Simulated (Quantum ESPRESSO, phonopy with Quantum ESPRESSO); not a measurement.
# BeS (F-43m): phonons against volume, part 7 of 8

Which modes of BeS drive its thermal expansion?

What experiment has found for this phase:
- heat capacity C_P per formula unit 34.2 J/mol/K and bulk modulus 105 GPa near room temperature (given in “High-Throughput Prediction of Finite-Temperature Properties using the Quasi-Harmonic Approximation”, 2016, arXiv:1603.06924)

Quantum ESPRESSO 7.5; DFT LDA, scalar-relativistic, plane waves, GBRV ultrasoft pseudopotentials.

So far. Step 16 (Lattice dynamics at this volume, V/V0 0.985): The time given is that of the 2 pw.x runs on displaced cells behind this step.

The database entry behind the starting cell differs from later determinations by our own check (0.1 to 0.3 % short, probably kX units), so it need not match the best structure at ambient conditions.

## Step 17: Ground state at this cell, V/V0 1.03

A tight ground state at this cell gives the energy of this member; its pressure is the stress at this cutoff, which can carry an offset from the finite basis.

This step: DFT LDA, scalar-relativistic, plane waves, GBRV ultrasoft pseudopotentials (Quantum ESPRESSO 7.5).

System of this step: BeS. Symmetry: F-43m, No. 216, cubic system. Conventional cell: a = 4.845 Å, b = 4.845 Å, c = 4.845 Å, α = 90.00°, β = 90.00°, γ = 90.00°. Nearest to Be lie 4 S at 2.10 Å. Nearest to S lie 4 Be at 2.10 Å. Farther neighbours and most contacts between anions are not listed.

Contents of scf.in:

```
 &control
    calculation='scf',
    prefix='x',
    outdir='./tmp',
    pseudo_dir='./pseudo',
    tprnfor=.true.,
    tstress=.true.,
 /
 &system
    ibrav=0,
    nat=2,
    ntyp=2,
    ecutwfc=45.0,
    ecutrho=270.0,
    occupations='fixed',
    nbnd=7,
 /
 &electrons
    conv_thr=1.0d-12,
    mixing_beta=0.7,
    electron_maxstep=100,
 /
ATOMIC_SPECIES
 Be      9.0122  Be.upf
 S      32.0600  S.upf
CELL_PARAMETERS angstrom
     0.000000000    2.422467611    2.422467611
     2.422467611    0.000000000    2.422467611
     2.422467611    2.422467611    0.000000000
ATOMIC_POSITIONS crystal
 Be     0.000000000   0.000000000   0.000000000
 S      0.250000000   0.250000000   0.250000000
K_POINTS automatic
 6 6 6 0 0 0
```

On the command line:

```sh
> OMP_NUM_THREADS=1 mpirun -n 8 pw.x -nk 8 -in scf.in > scf.out
```

The program printed:

```text
[banner, memory and clock lines left out]
Program PWSCF v.7.5

     Message from routine setup:
     using ibrav=0 with symmetry is DISCOURAGED, use correct ibrav instead

     G-vector sticks info

     bravais-lattice index     =            0
     lattice parameter (alat)  =       6.4740  a.u.
     unit-cell volume          =     191.8671 (a.u.)^3
     number of atoms/cell      =            2
     number of atomic types    =            2
     number of electrons       =        10.00
[...]
atom    2 type  2   force =     0.00000000   -0.00000000   -0.00000000

     Total force =     0.000000     Total SCF correction =     0.000000

     Computing stress (Cartesian axis) and pressure

          total   stress  (Ry/bohr**3)                   (kbar)     P=      -28.63
  -0.00019466   0.00000000   0.00000000          -28.63        0.00        0.00
  -0.00000000  -0.00019466  -0.00000000           -0.00      -28.63       -0.00
   0.00000000  -0.00000000  -0.00019466            0.00       -0.00      -28.63

     XML data file, charge density, pseudopotentials, collected wavefunctions
[key lines of the parts left out:]
!    total energy              =     -52.24927670 Ry
convergence has been achieved in   9 iterations
```

It took 1.4 s on 8 MPI ranks of Arm Neoverse V2, shared host.

The run ends at a pressure of -2.86 GPa.

## Step 18: Zone-centre response

In a polar crystal the Born charges and ε∞ give the long-range dipole term that a finite supercell misses. They are those of this k-mesh and were not tested on a denser one; where the gap is small they converge slowly, and the LO modes with them.

Contents of ph.in:

```
phonons
 &inputph
    prefix='x',
    outdir='./tmp',
    fildyn='x.dyn',
    tr2_ph=1.0d-18,
    epsil=.true.,
 /
0.000000000 0.000000000 0.000000000
```

scf.in is that of step 17.

On the command line:

```sh
> OMP_NUM_THREADS=1 mpirun -n 8 ph.x -nk 8 -in ph.in > ph.out
```

The program printed:

```text
[banner, memory and clock lines left out]
Program PHONON v.7.5

     ./tmp/x.save/

     IMPORTANT: XC functional enforced from input :
     Exchange-correlation= PZ
                           (   1   1   0   0   0   0   0)
     Any further DFT definition will be discarded
     Please, verify this is what you really want

     G-vector sticks info

     Reading collected, re-writing distributed wavefunctions in ./tmp/

     Number and degeneracy of irreps per q-point
       N         xq(1)         xq(2)         xq(3)   N irreps
[...]
freq (    1) =      -0.372576 [THz] =     -12.427803 [cm-1]
     freq (    2) =      -0.372576 [THz] =     -12.427803 [cm-1]
     freq (    3) =      -0.372576 [THz] =     -12.427803 [cm-1]
     freq (    4) =      17.036356 [THz] =     568.271669 [cm-1]
     freq (    5) =      17.036356 [THz] =     568.271669 [cm-1]
     freq (    6) =      17.036356 [THz] =     568.271669 [cm-1]
 **************************************************************************

     Mode symmetry, T_d (-43m)  point group:

     freq (   1-   3) =        -12.4  [cm-1]   --> T_2  G_15 P_4   I+R
     freq (   4-   6) =        568.3  [cm-1]   --> T_2  G_15 P_4   I+R
```

It took 12 s on 8 MPI ranks.

ε∞:

```
5.56 0.00 0.00
0.00 5.56 0.00
0.00 0.00 5.56
```

The Born charges sum to zero within 0.050 e; the rest is removed before use. Acoustic frequencies in this log differ from zero by the error of the sum rule, which ph.x does not impose.

## Step 19: A displaced supercell

One atom (for the harmonic constants) or a pair of atoms (for the cubic ones) is moved by a few hundredths of an ångström; the forces on all atoms give a column of force constants. The threshold is tight because the forces are small.

System of this step: BeS. Symmetry: Cm, No. 8, monoclinic system. The conventional cell has a = 11.868 Å, b = 6.852 Å, c = 6.852 Å, α = 90.00°, β = 125.26°, γ = 90.00°. Nearest to Be lie 4 S at 2.08 to 2.11 Å. Be has 4 S at 2.10 Å nearest. Nearest to Be lie 4 S at 2.10 Å. Be has 4 S at 2.10 Å nearest. Farther neighbours and most contacts between anions are not listed.

Contents of disp-00001.in:

```
 &control
    calculation='scf',
    prefix='x',
    outdir='./tmp',
    pseudo_dir='./pseudo',
    tprnfor=.true.,
    disk_io='none',
 /
 &system
    ibrav=0,
    nat=16,
    ntyp=2,
    ecutwfc=45.0,
    ecutrho=270.0,
    occupations='fixed',
    nbnd=42,
 /
 &electrons
    conv_thr=1.0d-11,
    mixing_beta=0.7,
    electron_maxstep=100,
 /
ATOMIC_SPECIES
 Be      9.0122  Be.upf
 S      32.0600  S.upf
CELL_PARAMETERS angstrom
     0.000000000    4.844935222    4.844935222
     4.844935222    0.000000000    4.844935222
     4.844935222    4.844935222    0.000000000
ATOMIC_POSITIONS crystal
 Be     0.002918952   0.000000000   0.000000000
 Be     0.500000000   0.000000000   0.000000000
 Be     0.000000000   0.500000000   0.000000000
 Be     0.500000000   0.500000000   0.000000000
 Be     0.000000000   0.000000000   0.500000000
 Be     0.500000000   0.000000000   0.500000000
 Be     0.000000000   0.500000000   0.500000000
 Be     0.500000000   0.500000000   0.500000000
 S      0.125000000   0.125000000   0.125000000
 S      0.625000000   0.125000000   0.125000000
 S      0.125000000   0.625000000   0.125000000
 S      0.625000000   0.625000000   0.125000000
 S      0.125000000   0.125000000   0.625000000
 S      0.625000000   0.125000000   0.625000000
 S      0.125000000   0.625000000   0.625000000
 S      0.625000000   0.625000000   0.625000000
K_POINTS automatic
 3 3 3 0 0 0
```

On the command line:

```sh
> OMP_NUM_THREADS=1 mpirun -n 4 pw.x -nk 4 -in disp-00001.in > disp-00001.out
```

The program printed:

```text
[banner, memory and clock lines left out]
Program PWSCF v.7.5

     Message from routine setup:
     using ibrav=0 with symmetry is DISCOURAGED, use correct ibrav instead

     G-vector sticks info

     bravais-lattice index     =            0
     lattice parameter (alat)  =      12.9480  a.u.
     unit-cell volume          =    1534.9369 (a.u.)^3
     number of atoms/cell      =           16
     number of atomic types    =            2
     number of electrons       =        80.00
[...]
atom    1 type  1   force =    -0.00021972   -0.00520667   -0.00520667
     atom    2 type  1   force =     0.00000341    0.00078150    0.00078150
     atom    3 type  1   force =     0.00037586   -0.00054093    0.00040778
[...]
atom   15 type  2   force =    -0.00001850   -0.00000829   -0.00000829
     atom   16 type  2   force =     0.00001823   -0.00000766   -0.00000766

     Total force =     0.008754     Total SCF correction =     0.000003
     Message from routine punch:
     Nothing written, as per user request (disk_io='none')
[key lines of the parts left out:]
!    total energy              =    -417.99407476 Ry
convergence has been achieved in  17 iterations
```

Wall time 54 s (4 MPI ranks).

## Step 20: Lattice dynamics at this volume, V/V0 1.03

This step: DFT LDA, scalar-relativistic, plane waves, GBRV ultrasoft pseudopotentials (phonopy with Quantum ESPRESSO 4.10.0 / 7.5).

It took 60 s on 8 threads.

Phonopy, LO-TO term from ph.x's tensors. Phonon branches along the path, in cm⁻¹:

| point | branch 1 | branch 2 | branch 3 | branch 4 | branch 5 | branch 6 |
| --- | --- | --- | --- | --- | --- | --- |
| Γ | 0 | 0 | 0 | 569 | 569 | 662 |
| X | 231 | 231 | 365 | 512 | 512 | 656 |
| U | 214 | 287 | 341 | 525 | 538 | 617 |
| jump to K | 214 | 287 | 341 | 525 | 538 | 617 |
| Γ | 0 | 0 | 0 | 569 | 569 | 662 |
| L | 163 | 163 | 364 | 549 | 549 | 610 |
| W | 261 | 265 | 335 | 518 | 569 | 591 |
| X | 231 | 231 | 365 | 512 | 512 | 656 |

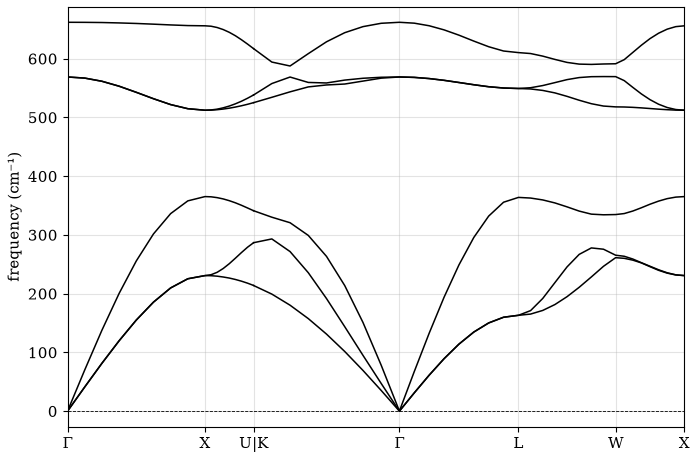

Phonon branches along the path.

No mode is imaginary beyond numerical noise along the path. The highest zone-centre mode (no LO–TO term) moved by -4.2 % for a volume change of +3.0 %.

The time given is that of the 2 pw.x runs on displaced cells behind this step.

## Step 21: Self-consistent run, V/V0 0.97

A tight ground state at this cell gives the energy of this member; its pressure is the stress at this cutoff, which can carry an offset from the finite basis.

This step: DFT LDA, scalar-relativistic, plane waves, GBRV ultrasoft pseudopotentials (Quantum ESPRESSO 7.5).

System of this step: BeS. It takes space group F-43m (No. 216, cubic). The conventional cell has a = 4.749 Å, b = 4.749 Å, c = 4.749 Å, α = 90.00°, β = 90.00°, γ = 90.00°. Be has 4 S at 2.06 Å nearest. Nearest to S lie 4 Be at 2.06 Å. Farther neighbours and most contacts between anions are not listed.

scf.in, as its differences from that of step 18:

```diff
@@ -26,5 +26,5 @@
 CELL_PARAMETERS angstrom
-     0.000000000    2.422467611    2.422467611
-     2.422467611    0.000000000    2.422467611
-     2.422467611    2.422467611    0.000000000
+     0.000000000    2.374485284    2.374485284
+     2.374485284    0.000000000    2.374485284
+     2.374485284    2.374485284    0.000000000
 ATOMIC_POSITIONS crystal
```

On the command line:

```sh
> OMP_NUM_THREADS=1 mpirun -n 8 pw.x -nk 8 -in scf.in > scf.out
```

The program printed:

```text
[banner, memory and clock lines left out]
Program PWSCF v.7.5

     Message from routine setup:
     using ibrav=0 with symmetry is DISCOURAGED, use correct ibrav instead

     G-vector sticks info

     bravais-lattice index     =            0
     lattice parameter (alat)  =       6.3458  a.u.
     unit-cell volume          =     180.6904 (a.u.)^3
     number of atoms/cell      =            2
     number of atomic types    =            2
     number of electrons       =        10.00
[...]
atom    2 type  2   force =     0.00000000   -0.00000000    0.00000000

     Total force =     0.000000     Total SCF correction =     0.000000

     Computing stress (Cartesian axis) and pressure

          total   stress  (Ry/bohr**3)                   (kbar)     P=       32.83
   0.00022320   0.00000000   0.00000000           32.83        0.00        0.00
   0.00000000   0.00022320   0.00000000            0.00       32.83        0.00
   0.00000000   0.00000000   0.00022320            0.00        0.00       32.83

     XML data file, charge density, pseudopotentials, collected wavefunctions
[key lines of the parts left out:]
!    total energy              =     -52.24920058 Ry
convergence has been achieved in  10 iterations
```

The job ended after 1.5 s (8 MPI ranks; 11 s of CPU time).

The run ends at a pressure of 3.28 GPa.

## Step 22: Zone-centre response

In a polar crystal the Born charges and ε∞ give the long-range dipole term that a finite supercell misses. They are those of this k-mesh and were not tested on a denser one; where the gap is small they converge slowly, and the LO modes with them.

ph.in is that of step 18.

scf.in is that of step 21.

On the command line:

```sh
> OMP_NUM_THREADS=1 mpirun -n 8 ph.x -nk 8 -in ph.in > ph.out
```

The program printed:

```text
[banner, memory and clock lines left out]
Program PHONON v.7.5

     ./tmp/x.save/

     IMPORTANT: XC functional enforced from input :
     Exchange-correlation= PZ
                           (   1   1   0   0   0   0   0)
     Any further DFT definition will be discarded
     Please, verify this is what you really want

     G-vector sticks info

     Reading collected, re-writing distributed wavefunctions in ./tmp/

     Number and degeneracy of irreps per q-point
       N         xq(1)         xq(2)         xq(3)   N irreps
[...]
freq (    1) =       0.261597 [THz] =       8.725941 [cm-1]
     freq (    2) =       0.261597 [THz] =       8.725941 [cm-1]
     freq (    3) =       0.261597 [THz] =       8.725941 [cm-1]
     freq (    4) =      18.578268 [THz] =     619.704302 [cm-1]
     freq (    5) =      18.578268 [THz] =     619.704302 [cm-1]
     freq (    6) =      18.578268 [THz] =     619.704302 [cm-1]
 **************************************************************************

     Mode symmetry, T_d (-43m)  point group:

     freq (   1-   3) =          8.7  [cm-1]   --> T_2  G_15 P_4   I+R
     freq (   4-   6) =        619.7  [cm-1]   --> T_2  G_15 P_4   I+R
```

Elapsed: 12 s, on 8 MPI ranks.

ε∞:

```
5.69 0.00 0.00
0.00 5.69 0.00
0.00 0.00 5.69
```

The Born charges sum to zero within 0.057 e; the rest is removed before use. Acoustic frequencies in this log differ from zero by the error of the sum rule, which ph.x does not impose.

## Step 23: Forces on a displaced cell

One atom (for the harmonic constants) or a pair of atoms (for the cubic ones) is moved by a few hundredths of an ångström; the forces on all atoms give a column of force constants. The threshold is tight because the forces are small.

System of this step: BeS. It takes space group Cm (No. 8, monoclinic). Conventional cell: a = 11.633 Å, b = 6.716 Å, c = 6.716 Å, α = 90.00°, β = 125.26°, γ = 90.00°. Nearest to Be lie 4 S at 2.04 to 2.07 Å. Be has 4 S at 2.06 Å nearest. Nearest to Be lie 4 S at 2.06 Å. Be has 4 S at 2.06 Å nearest. Farther neighbours and most contacts between anions are not listed.

disp-00001.in, as its differences from that of step 19:

```diff
@@ -26,7 +26,7 @@
 CELL_PARAMETERS angstrom
-     0.000000000    4.844935222    4.844935222
-     4.844935222    0.000000000    4.844935222
-     4.844935222    4.844935222    0.000000000
+     0.000000000    4.748970568    4.748970568
+     4.748970568    0.000000000    4.748970568
+     4.748970568    4.748970568    0.000000000
 ATOMIC_POSITIONS crystal
- Be     0.002918952   0.000000000   0.000000000
+ Be     0.002977937   0.000000000   0.000000000
  Be     0.500000000   0.000000000   0.000000000
```

On the command line:

```sh
> OMP_NUM_THREADS=1 mpirun -n 4 pw.x -nk 4 -in disp-00001.in > disp-00001.out
```

The program printed:

```text
[banner, memory and clock lines left out]
Program PWSCF v.7.5

     Message from routine setup:
     using ibrav=0 with symmetry is DISCOURAGED, use correct ibrav instead

     G-vector sticks info

     bravais-lattice index     =            0
     lattice parameter (alat)  =      12.6915  a.u.
     unit-cell volume          =    1445.5231 (a.u.)^3
     number of atoms/cell      =           16
     number of atomic types    =            2
     number of electrons       =        80.00
[...]
atom    1 type  1   force =    -0.00026480   -0.00610956   -0.00610956
     atom    2 type  1   force =     0.00000340    0.00080116    0.00080116
     atom    3 type  1   force =     0.00038223   -0.00054543    0.00042103
[...]
atom   15 type  2   force =    -0.00001952   -0.00001016   -0.00001016
     atom   16 type  2   force =     0.00001888   -0.00000993   -0.00000993

     Total force =     0.010403     Total SCF correction =     0.000001
     Message from routine punch:
     Nothing written, as per user request (disk_io='none')
[key lines of the parts left out:]
!    total energy              =    -417.99344023 Ry
convergence has been achieved in  17 iterations
```

Run time: 59 s. Hardware: 4 MPI ranks; 3.9 min of CPU time.

## Step 24: Lattice dynamics at this volume, V/V0 0.97

This step: DFT LDA, scalar-relativistic, plane waves, GBRV ultrasoft pseudopotentials (phonopy with Quantum ESPRESSO 4.10.0 / 7.5).

The job ended after 59 s (8 threads; 7.6 min of CPU time).

No mode is imaginary beyond numerical noise along the path. The highest zone-centre mode (no LO–TO term) moved by +4.4 % for a volume change of -3.0 %.

The time given is that of the 2 pw.x runs on displaced cells behind this step.

## Step 25: Ground state at this cell, V/V0 1.05

A tight ground state at this cell gives the energy of this member; its pressure is the stress at this cutoff, which can carry an offset from the finite basis.

This step: DFT LDA, scalar-relativistic, plane waves, GBRV ultrasoft pseudopotentials (Quantum ESPRESSO 7.5).

System of this step: BeS. Symmetry: F-43m, No. 216, cubic system. Conventional cell: a = 4.876 Å, b = 4.876 Å, c = 4.876 Å, α = 90.00°, β = 90.00°, γ = 90.00°. Nearest to Be lie 4 S at 2.11 Å. S has 4 Be at 2.11 Å nearest. Farther neighbours and most contacts between anions are not listed.

scf.in, as its differences from that of step 22:

```diff
@@ -26,5 +26,5 @@
 CELL_PARAMETERS angstrom
-     0.000000000    2.374485284    2.374485284
-     2.374485284    0.000000000    2.374485284
-     2.374485284    2.374485284    0.000000000
+     0.000000000    2.438046609    2.438046609
+     2.438046609    0.000000000    2.438046609
+     2.438046609    2.438046609    0.000000000
 ATOMIC_POSITIONS crystal
```

On the command line:

```sh
> OMP_NUM_THREADS=1 mpirun -n 8 pw.x -nk 8 -in scf.in > scf.out
```

The program printed:

```text
[banner, memory and clock lines left out]
Program PWSCF v.7.5

     Message from routine setup:
     using ibrav=0 with symmetry is DISCOURAGED, use correct ibrav instead

     G-vector sticks info

     bravais-lattice index     =            0
     lattice parameter (alat)  =       6.5156  a.u.
     unit-cell volume          =     195.5927 (a.u.)^3
     number of atoms/cell      =            2
     number of atomic types    =            2
     number of electrons       =        10.00
[...]
atom    2 type  2   force =    -0.00000000    0.00000000    0.00000000

     Total force =     0.000000     Total SCF correction =     0.000000

     Computing stress (Cartesian axis) and pressure

          total   stress  (Ry/bohr**3)                   (kbar)     P=      -45.51
  -0.00030937  -0.00000000  -0.00000000          -45.51       -0.00       -0.00
  -0.00000000  -0.00030937  -0.00000000           -0.00      -45.51       -0.00
  -0.00000000  -0.00000000  -0.00030937           -0.00       -0.00      -45.51

     XML data file, charge density, pseudopotentials, collected wavefunctions
[key lines of the parts left out:]
!    total energy              =     -52.24834520 Ry
convergence has been achieved in  11 iterations
```

Elapsed: 1.5 s, on 8 MPI ranks.

The run ends at a pressure of -4.55 GPa.

## Step 26: Zone-centre response

In a polar crystal the Born charges and ε∞ give the long-range dipole term that a finite supercell misses. They are those of this k-mesh and were not tested on a denser one; where the gap is small they converge slowly, and the LO modes with them.

ph.in is that of step 22.

scf.in is that of step 25.

On the command line:

```sh
> OMP_NUM_THREADS=1 mpirun -n 8 ph.x -nk 8 -in ph.in > ph.out
```

The program printed:

```text
[banner, memory and clock lines left out]
Program PHONON v.7.5

     ./tmp/x.save/

     IMPORTANT: XC functional enforced from input :
     Exchange-correlation= PZ
                           (   1   1   0   0   0   0   0)
     Any further DFT definition will be discarded
     Please, verify this is what you really want

     G-vector sticks info

     Reading collected, re-writing distributed wavefunctions in ./tmp/

     Number and degeneracy of irreps per q-point
       N         xq(1)         xq(2)         xq(3)   N irreps
[...]
freq (    1) =      -0.320703 [THz] =     -10.697510 [cm-1]
     freq (    2) =      -0.320703 [THz] =     -10.697510 [cm-1]
     freq (    3) =      -0.320703 [THz] =     -10.697510 [cm-1]
     freq (    4) =      16.565756 [THz] =     552.574137 [cm-1]
     freq (    5) =      16.565756 [THz] =     552.574137 [cm-1]
     freq (    6) =      16.565756 [THz] =     552.574137 [cm-1]
 **************************************************************************

     Mode symmetry, T_d (-43m)  point group:

     freq (   1-   3) =        -10.7  [cm-1]   --> T_2  G_15 P_4   I+R
     freq (   4-   6) =        552.6  [cm-1]   --> T_2  G_15 P_4   I+R
```

Wall time 12 s (8 MPI ranks).

ε∞:

```
5.52 0.00 0.00
0.00 5.52 0.00
0.00 0.00 5.52
```

The Born charges sum to zero within 0.048 e; the rest is removed before use. Acoustic frequencies in this log differ from zero by the error of the sum rule, which ph.x does not impose.

[end of part 7 of 8]

[Logs are printed without paths, hosts, clocks, repeated set-up lines and the standing remarks that a program may print on its own settings, such as how far it seeks lower states.]

[Hosts, paths, dates, database ids (printed as entryN), source tags and the programs' standing remarks are cut or masked in the printed files.]

[A step with changed settings may run another functional than the one named; its input shows which.]

[Of the runs on displaced cells, only some may be shown.]
